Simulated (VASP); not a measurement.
## Which magnetic order does NbCrP take?

Wanted: the lowest of several collinear orders of NbCrP. The start is a computed cell from the Materials Project.

Program: VASP 6.6.1. Level of theory: PBE, spin-polarised, from parallel moments; plane waves and PAW (Nb_sv, Cr_pv, P), in the first sound run; inputs show where later runs differ. Results are calculated unless marked as measured.

## (1) The structure

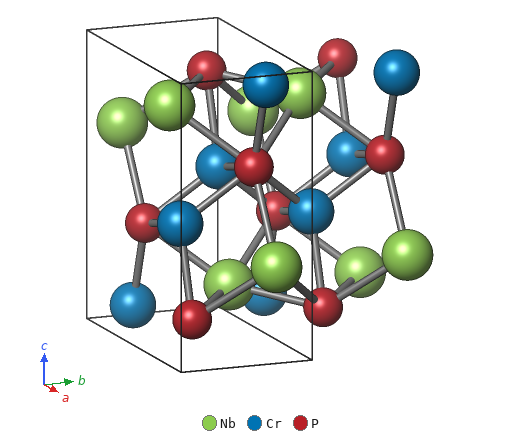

Start, viewed slightly off an axis; niobium green, chromium blue, phosphorus red. 1×2×1 cells are drawn.

## (2) Magnetic order, 12 atoms, start order ferro

Each run starts from other signs of the moments at the same geometry and cutoff; gentle mixing helps it keep them. Any wave vector in a name is a fraction of the reciprocal vectors of the first cell as typed.

INCAR

```
SYSTEM = NbCrP
PREC = Normal
ENCUT = 360
EDIFF = 1E-06
NELM = 150
ISMEAR = -1
SIGMA = 0.05
LREAL = .FALSE.
ALGO = Normal
GGA = PE
NBANDS = 76
ISPIN = 2
MAGMOM = 0 0 0 0 2.5 2.5 2.5 2.5 0 0 0 0
LASPH = .TRUE.
LMAXMIX = 4
LORBIT = 11
LWAVE = .FALSE.
LCHARG = .TRUE.
KPAR = 4
AMIX = 0.2
BMIX = 1E-04
AMIX_MAG = 0.8
BMIX_MAG = 1E-04
```

POSCAR

```
NbCrP
1.0
    6.2884547106      0.0000000000      0.0000000000
    0.0000000000      3.5360822200      0.0000000000
    0.0000000000      0.0000000000      7.4213666007
Nb Cr P
4 4 4
Direct
    0.5300557600      0.2500000000      0.8267057800
    0.0300557600      0.2500000000      0.6732942200
    0.9699442400      0.7500000000      0.3267057700
    0.4699442400      0.7500000000      0.1732942300
    0.3570215600      0.7500000000      0.5622066200
    0.1429784400      0.2500000000      0.0622066200
    0.8570215600      0.7500000000      0.9377933800
    0.6429784400      0.2500000000      0.4377933800
    0.2699073200      0.2500000000      0.3705804100
    0.7699073200      0.2500000000      0.1294195900
    0.7300926800      0.7500000000      0.6294195900
    0.2300926800      0.7500000000      0.8705804100
```

KPOINTS

```
Automatic mesh
0
Gamma
8 12 6
0 0 0
```

The projector-augmented-wave data sets are Nb_sv, Cr_pv and P (PBE family, release 64).

On the command line:

```bash
$ mpirun -np 4 vasp_std
```

Output:

```text
[banner, memory and clock lines left out]
running    4 mpi-ranks, on    1 nodes
 distrk:  each k-point on    1 cores,    4 groups
 distr:  one band on    1 cores,    1 groups

 POSCAR found type information on POSCAR NbCrP
 POSCAR found :  3 types and      12 ions
 LDA part: xc-table for (Slater+PW92), standard interpolation
 POSCAR, INCAR and KPOINTS ok, starting setup
 FFT: planning ... GRIDC
 FFT: planning ... GRID_SOFT
 FFT: planning ... GRID
 WAVECAR not read
 entering main loop
       N       E                     dE             d eps       ncg     rms          rms(c)
DAV:   1     0.130443772582E+04    0.13044E+04   -0.52600E+04 43848   0.134E+03
DAV:   2     0.206358437414E+02   -0.12838E+04   -0.12439E+04 42600   0.504E+02
DAV:   3    -0.107395662871E+03   -0.12803E+03   -0.12160E+03 66320   0.143E+02
DAV:   4    -0.117663929934E+03   -0.10268E+02   -0.10077E+02 64088   0.345E+01
DAV:   5    -0.118515884317E+03   -0.85195E+00   -0.84675E+00 74608   0.943E+00    0.364E+01
DAV:   6    -0.112511742739E+03    0.60041E+01   -0.39644E+01 56412   0.281E+01    0.171E+01
DAV:   7    -0.111081360927E+03    0.14304E+01   -0.17027E+01 64704   0.187E+01    0.177E+01
DAV:   8    -0.109528478271E+03    0.15529E+01   -0.10223E+01 56700   0.136E+01    0.678E+00
DAV:   9    -0.109469209942E+03    0.59268E-01   -0.74652E-01 64520   0.313E+00    0.336E+00
DAV:  10    -0.109450354987E+03    0.18855E-01   -0.15437E-01 51720   0.127E+00    0.114E+00
DAV:  11    -0.109449052318E+03    0.13027E-02   -0.29245E-02 63864   0.744E-01    0.756E-01
DAV:  12    -0.109448850793E+03    0.20152E-03   -0.12056E-02 53104   0.622E-01    0.288E-01
DAV:  13    -0.109449121781E+03   -0.27099E-03   -0.15543E-03 62544   0.190E-01    0.139E-01
DAV:  14    -0.109449108238E+03    0.13542E-04   -0.33510E-04 62880   0.888E-02    0.590E-02
DAV:  15    -0.109449095215E+03    0.13023E-04   -0.11141E-04 55472   0.348E-02    0.180E-02
DAV:  16    -0.109449096169E+03   -0.95420E-06   -0.21100E-05 57072   0.172E-02    0.121E-02
DAV:  17    -0.109449095597E+03    0.57191E-06   -0.10443E-06 29408   0.527E-03
   1 F= -.10944910E+03 E0= -.10940955E+03  d E =-.790904E-01  mag=     5.8125
```

The job ended after 11 min (4 MPI ranks of AMD EPYC 7R43, shared host; peak memory 4.6 GiB; 43 min of CPU time).

Lines that name or quote the potential files are left out of all logs, and their timing lines are given in words.

OUTCAR, selected parts (step 2):

```text
ion  position               nearest neighbor table
   1  0.530  0.250  0.827-  12 2.61  12 2.61  11 2.62  11 2.62  10 2.71   7 2.83   7 2.83   5 2.86
                             5 2.86   8 2.97   6 3.00
   2  0.030  0.250  0.673-  11 2.61  11 2.61  12 2.62  12 2.62   9 2.71   5 2.83   5 2.83   7 2.86
                             7 2.86   6 2.97   8 3.00
   3  0.970  0.750  0.327-   9 2.61   9 2.61  10 2.62  10 2.62  11 2.71   8 2.83   8 2.83   6 2.86
                             6 2.86   7 2.97   5 3.00
   4  0.470  0.750  0.173-  10 2.61  10 2.61   9 2.62   9 2.62  12 2.71   6 2.83   6 2.83   8 2.86
                             8 2.86   5 2.97   7 3.00
   5  0.357  0.750  0.562-   9 2.33   9 2.33  11 2.40  12 2.42   8 2.69   8 2.69   2 2.83   2 2.83
                             1 2.86   1 2.86   4 2.97   3 3.00
   6  0.143  0.250  0.062-  12 2.33  12 2.33  10 2.40   9 2.42   7 2.69   7 2.69   4 2.83   4 2.83
                             3 2.86   3 2.86   2 2.97   1 3.00
   7  0.857  0.750  0.938-  10 2.33  10 2.33  12 2.40  11 2.42   6 2.69   6 2.69   1 2.83   1 2.83
                             2 2.86   2 2.86   3 2.97   4 3.00
   8  0.643  0.250  0.438-  11 2.33  11 2.33   9 2.40  10 2.42   5 2.69   5 2.69   3 2.83   3 2.83
                             4 2.86   4 2.86   1 2.97   2 3.00
   9  0.270  0.250  0.371-   5 2.33   5 2.33   8 2.40   6 2.42   3 2.61   3 2.61   4 2.62   4 2.62
                             2 2.71
  10  0.770  0.250  0.129-   7 2.33   7 2.33   6 2.40   8 2.42   4 2.61   4 2.61   3 2.62   3 2.62
                             1 2.71
  11  0.730  0.750  0.629-   8 2.33   8 2.33   5 2.40   7 2.42   2 2.61   2 2.61   1 2.62   1 2.62
                             3 2.71
  12  0.230  0.750  0.871-   6 2.33   6 2.33   7 2.40   5 2.42   1 2.61   1 2.61   2 2.62   2 2.62
                             4 2.71

  LATTYP: Found a simple orthorhombic cell.
 ALAT       =     3.5360822200
 B/A-ratio  =     1.7783677865
 C/A-ratio  =     2.0987539709

 Subroutine GETGRP returns: Found  8 space group operations
 (whereof  2 operations were pure point group operations)

The static configuration has the point symmetry S_2 .
 The point group associated with its full space group is D_2h.

 Found    140 irreducible k-points:

   k-points           NKPTS =    140   k-points in BZ     NKDIM =    140   number of bands    NBANDS=     76

   dimension x,y,z NGX =    30 NGY =   16 NGZ =   36
   dimension x,y,z NGXF=    60 NGYF=   32 NGZF=   72

   ENCUT  =  360.0 eV  26.46 Ry    5.14 a.u.   9.73  5.47 11.48*2*pi/ulx,y,z

   NELECT =     120.0000    total number of electrons

 k-points in reciprocal lattice and weights: Automatic mesh
   0.00000000  0.00000000  0.00000000       0.002
   0.12500000  0.00000000  0.00000000       0.003
   0.25000000  0.00000000  0.00000000       0.003
   0.37500000  0.00000000  0.00000000       0.003
   0.50000000  0.00000000  0.00000000       0.002
   0.00000000  0.08333333  0.00000000       0.003
   0.12500000  0.08333333  0.00000000       0.007
   0.25000000  0.08333333  0.00000000       0.007
   0.37500000  0.08333333  0.00000000       0.007
[...]
0.37500000  0.50000000  0.50000000       0.003
   0.50000000  0.50000000  0.50000000       0.002

 average (electrostatic) potential at core
       1 -77.0574       2 -77.0574       3 -77.0574       4 -77.0574       5 -64.4174
       6 -64.4174       7 -64.4174       8 -64.4174       9 -77.2487      10 -77.2487
      11 -77.2487      12 -77.2487

 E-fermi :  11.9563

 spin component 1
 k-point     1 :       0.0000    0.0000    0.0000
  band No.  band energies     occupation
    ...
     59      11.2015      1.00000
     60      11.4554      0.99996
     61      11.6090      0.99904
     62      11.6727      0.99658
     63      11.9069      0.72888
     64      12.2229      0.00482
     65      12.4435      0.00006
     66      12.5546      0.00001
     67      12.9034      0.00000
     68      12.9181      0.00000
    ...

 k-point     2 :       0.1250    0.0000    0.0000
  band No.  band energies     occupation
    ...
     59      11.3917      0.99999
     60      11.3981      0.99999
     61      11.5580      0.99965
     62      11.8238      0.93408
     63      11.8876      0.79818
     64      12.2256      0.00456
     65      12.3130      0.00080
     66      12.5663      0.00001
     67      12.9182      0.00000
     68      13.1059      0.00000
    ...

 k-point     3 :       0.2500    0.0000    0.0000
  band No.  band energies     occupation
    ...
     58      11.1846      1.00000
     59      11.2040      1.00000
     60      11.4667      0.99994
     61      11.6800      0.99604
     62      11.7120      0.99252
     63      12.0972      0.05642
     64      12.0986      0.05498
     65      12.2345      0.00382
     66      12.5735      0.00000
     67      12.8842      0.00000
    ...

 k-point     4 :       0.3750    0.0000    0.0000
  band No.  band energies     occupation
    ...
     59      11.2523      1.00000
     60      11.4881      0.99991
     61      11.5515      0.99970
     62      11.7528      0.98322
     63      11.8860      0.80318
     64      12.0500      0.13322
     65      12.3257      0.00062
     66      12.5016      0.00002
     67      12.7474      0.00000
     68      12.7882      0.00000
    ...

 k-point     5 :       0.5000    0.0000    0.0000
  band No.  band energies     occupation
    ...
     60      11.5238      0.99983
     61      11.6067      0.99908
     62      11.6067      0.99908
     63      11.7936      0.96285
     64      11.7936      0.96285
     65      12.5074      0.00002
     66      12.5074      0.00002
     67      12.6610      0.00000
     68      12.6610      0.00000
     69      13.7422      0.00000
    ...

 k-point     6 :       0.0000    0.0833    0.0000
  band No.  band energies     occupation
    ...
     59      11.2129      1.00000
     60      11.5353      0.99978
     61      11.6367      0.99833
     62      11.7756      0.97379
     63      11.8054      0.95345
     64      12.2281      0.00434
     65      12.4489      0.00005
     66      12.5783      0.00000
     67      12.7363      0.00000
     68      13.0934      0.00000
    ...

  Total       -2.5990650     -2.5826759     -3.3581845      0.0000000      0.0000000      0.0000000
  in kB      -25.2335027    -25.0743862    -32.6035550      0.0000000      0.0000000      0.0000000
  external PRESSURE =     -27.6371480 kB  Pullay stress =       0.0000000 kB

  energy-cutoff  :      360.00
  volume of cell :      165.03
      direct lattice vectors                 reciprocal lattice vectors
     6.288454711  0.000000000  0.000000000     0.159021579  0.000000000  0.000000000
     0.000000000  3.536082220  0.000000000     0.000000000  0.282798854  0.000000000
     0.000000000  0.000000000  7.421366601     0.000000000  0.000000000  0.134746072

 POSITION                                       TOTAL-FORCE (eV/Angst)
 -----------------------------------------------------------------------------------
      3.33323      0.88402      6.13529         0.053770     -0.000000      0.007738
      0.18900      0.88402      4.99676         0.053770      0.000000     -0.007738
      6.09945      2.65206      2.42460        -0.053770     -0.000000      0.007738
      2.95522      2.65206      1.28608        -0.053770     -0.000000     -0.007738
      2.24511      2.65206      4.17234         0.004899      0.000000     -0.185542
      0.89911      0.88402      0.46166        -0.004899     -0.000000     -0.185542
      5.38934      2.65206      6.95971         0.004899     -0.000000      0.185542
      4.04334      0.88402      3.24903        -0.004899     -0.000000      0.185542
      1.69730      0.88402      2.75021         0.028917     -0.000000     -0.062378
      4.84153      0.88402      0.96047         0.028917      0.000000      0.062378
      4.59115      2.65206      4.67115        -0.028917     -0.000000      0.062378
      1.44693      2.65206      6.46090        -0.028917     -0.000000     -0.062378
 -----------------------------------------------------------------------------------
    total drift:                                0.000244      0.000000     -0.000187

  FREE ENERGIE OF THE ION-ELECTRON SYSTEM (eV)
  ---------------------------------------------------
  free  energy   TOTEN  =      -109.4490955971 eV

  energy  without entropy=     -109.3700051674  energy(sigma->0) =     -109.40955038

 total charge
# of ion       s       p       d       tot
------------------------------------------
    1        2.151   6.023   2.477  10.651
    2        2.151   6.023   2.477  10.651
    3        2.151   6.023   2.477  10.651
    4        2.151   6.023   2.477  10.651
    5        0.324   6.362   4.330  11.016
    6        0.324   6.362   4.330  11.016
    7        0.324   6.362   4.330  11.016
    8        0.324   6.362   4.330  11.016
    9        0.990   1.524   0.000   2.513
   10        0.990   1.524   0.000   2.513
   11        0.990   1.524   0.000   2.513
   12        0.990   1.524   0.000   2.513
--------------------------------------------------
tot         13.859  55.635  27.229  96.723

 magnetization (x)
# of ion       s       p       d       tot
------------------------------------------
    1       -0.003   0.001  -0.016  -0.018
    2       -0.003   0.001  -0.016  -0.018
    3       -0.003   0.001  -0.016  -0.018
    4       -0.003   0.001  -0.016  -0.018
    5        0.012   0.023   1.372   1.407
    6        0.012   0.023   1.372   1.407
    7        0.012   0.023   1.372   1.407
    8        0.012   0.023   1.372   1.407
    9       -0.005  -0.022   0.000  -0.026
   10       -0.005  -0.022   0.000  -0.026
   11       -0.005  -0.022   0.000  -0.026
   12       -0.005  -0.022   0.000  -0.026
--------------------------------------------------
tot          0.018   0.009   5.424   5.451

[... 6 further parts left out ...]
```

The magnetic state follows from one typed start and may not be the lowest.

Numbers from this step:

- electronic cycles: 17
- electrons: 120
- free energy (TOTEN): -109.4491 eV
- energy at zero smearing: -109.4096 eV
- Fermi energy: 11.96 eV
- moment of the cell, from the last line of the log: 5.81 μB
- metallic: yes

Spin moment in the PAW sphere by atom:

```csv
atom,spin moment in the PAW sphere (μB)
Nb1,-0.02
Nb2,-0.02
Nb3,-0.02
Nb4,-0.02
Cr5,1.41
Cr6,1.41
Cr7,1.41
Cr8,1.41
P9,-0.03
P10,-0.03
P11,-0.03
P12,-0.03
```

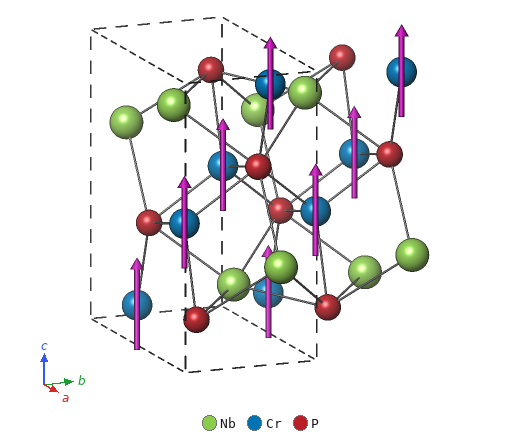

Spin moment in the PAW sphere as arrows, the longest 1.41 μB. Up and down stand for the sign. Arrows give size and sign along the axis of quantisation, drawn up and down the page. 1×2×1 cells are drawn.

Force by atom:

```csv
atom,x (eV/Å),y (eV/Å),z (eV/Å),size
Nb1,0.054,0.000,0.008,0.054
Nb2,0.054,0.000,-0.008,0.054
Nb3,-0.054,0.000,0.008,0.054
Nb4,-0.054,0.000,-0.008,0.054
Cr5,0.005,0.000,-0.186,0.186
Cr6,-0.005,0.000,-0.186,0.186
Cr7,0.005,0.000,0.186,0.186
Cr8,-0.005,0.000,0.186,0.186
P9,0.029,0.000,-0.062,0.069
P10,0.029,0.000,0.062,0.069
P11,-0.029,0.000,0.062,0.069
P12,-0.029,0.000,-0.062,0.069
```

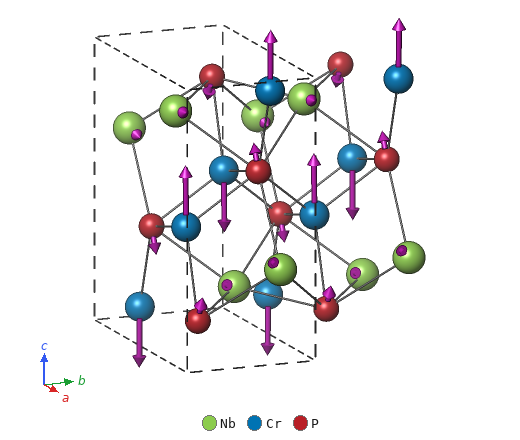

Force as arrows, the longest 0.186 eV/Å. 1×2×1 cells are drawn.

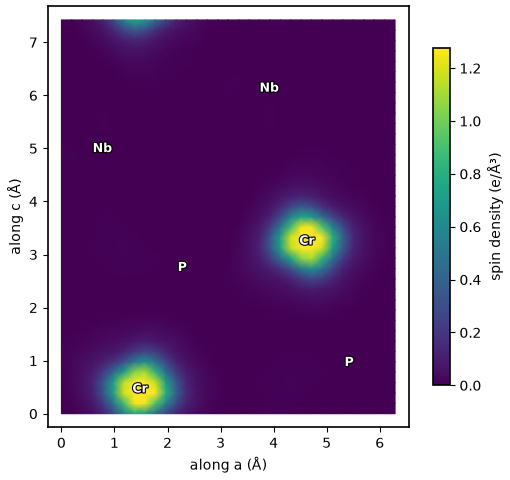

Spin density in the ac plane at fractional y = 0.250, with atoms of Nb and Cr and P within 0.2 Å of it. The map starts off the cell's origin, so that atoms lie inside it.

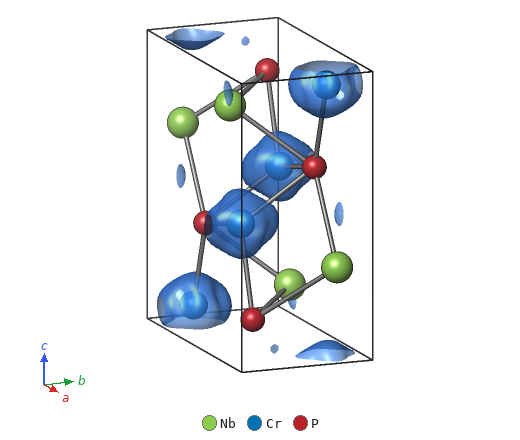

Surface of spin density = 0.12 e/Å³, which holds about 70 % of the integral of its size.

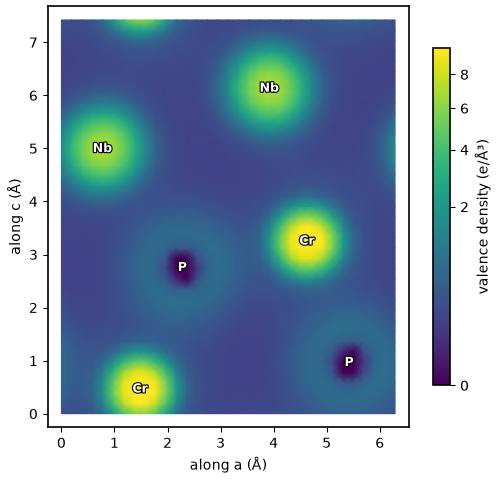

Valence density in the ac plane at fractional y = 0.250, with atoms of Nb and Cr and P within 0.2 Å of it. It is the smooth field of the valence electrons, not physical close to the nuclei. The map starts off the cell's origin, so that atoms lie inside it. The colour scale is stretched toward low values.

The largest moment at the end is 1.41 μB, and the moments of the cell sum to 5.81 μB.

(Part 1 of 3 ends here.)

[Lines on the potential files, build, host, timing and source positions are cut from VASP's logs without a mark.]

[Logs are printed without paths, hosts, clocks, repeated set-up lines and the standing remarks that a program may print on its own settings, such as how far it seeks lower states.]

[Hosts, paths, dates, database ids (printed as entryN), source tags and the programs' standing remarks are cut or masked in the printed files.]

[Runs that stopped without an error message from VASP are left out.]

[In band tables of VASP the shares of atoms and orbitals are scaled to a sum of 1 inside the atoms' spheres.]
